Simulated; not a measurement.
System: RbFeCl3, space group Pm-3m.

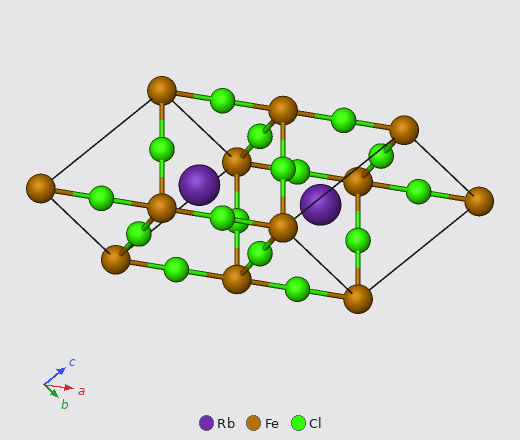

The structure (rubidium purple, iron orange, chlorine green). Some periodic images of atoms are drawn too.

```
Rb Fe Cl
1.0
     9.86024    0.00000    0.00000
     4.93012    4.93012    0.00000
     4.93012    0.00000    4.93012
Rb Fe Cl
2 2 6
Cartesian
  12.3253 2.4651 2.4651
  7.3952 2.4651 2.4651
  0.0000 0.0000 0.0000
  4.9301 0.0000 0.0000
  2.4651 0.0000 0.0000
  7.3952 0.0000 0.0000
  9.8602 2.4651 0.0000
  4.9301 2.4651 0.0000
  9.8602 0.0000 2.4651
  4.9301 0.0000 2.4651
```

Level of theory: LDA; plane-wave spin-polarised DFT, collinear, default PAW files, self-consistent single point. Run with cutoff 420 eV, 3×6×6 k-mesh, Fermi-Dirac occupations, smearing width 0.02 eV, search for lower states off, initial order antiferro q=(1/2,1/2,1/2) +-, supercell matrix ([2, 0, 0], [1, 1, 0], [1, 0, 1]), start orbitals atoms, PAW set soft 2, starting moments 0 0 4 -4 0 0 0 0 0 0 μB. Functional: LDA. The cell is a computed entry of a database, at its computed volume; whether it is the phase that this substance takes at low temperature was not checked, so the results belong to this structure alone. The program's own search for lower states was off in the run that this rests on. This state has no gap, for one spin at least.

Q: What does the calculation give for the site moment?

Opposed moments of equal size cancel, so the cell has no net moment. Symmetry leaves 3 kinds of site among the 10 atoms, and equivalent atoms carry values of equal size. Of the site moment by atom, the largest in size is 3.25 μB, on Fe3.

Site moment by atom:

```tsv
atom	site moment (μB)
Rb1	0.00
Rb2	0.00
Fe3	3.25
Fe4	-3.25
Cl5	0.00
Cl6	0.00
Cl7	0.00
Cl8	0.00
Cl9	0.00
Cl10	0.00
```

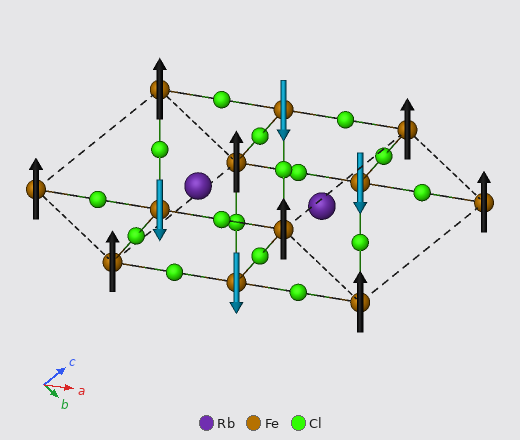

Site moment as arrows, the longest 3.25 μB. Up and down stand for the sign. Arrows give size and sign along the axis of quantisation, drawn up and down the page. The two directions have two colours.

The run (SCF, LDA, spin-polarised, RbFeCl3, 10 atoms, k-mesh 3×6×6, cutoff 420 eV) took 4.2 s on 4 threads of Arm Neoverse V2, shared host.

[Logs and program files are shortened in this print: banners, set-up blocks, solver, clock and traceback lines can be left out without a mark of their own.]

[Logs are printed without paths, hosts, clocks, repeated set-up lines and the standing remarks that a program may print on its own settings, such as how far it seeks lower states.]

[Hosts, paths, dates, database ids (printed as entryN), source tags and the programs' standing remarks are cut or masked in the printed files.]

[Where a cell is said to come from a database of computed structures, the database is the Materials Project.]
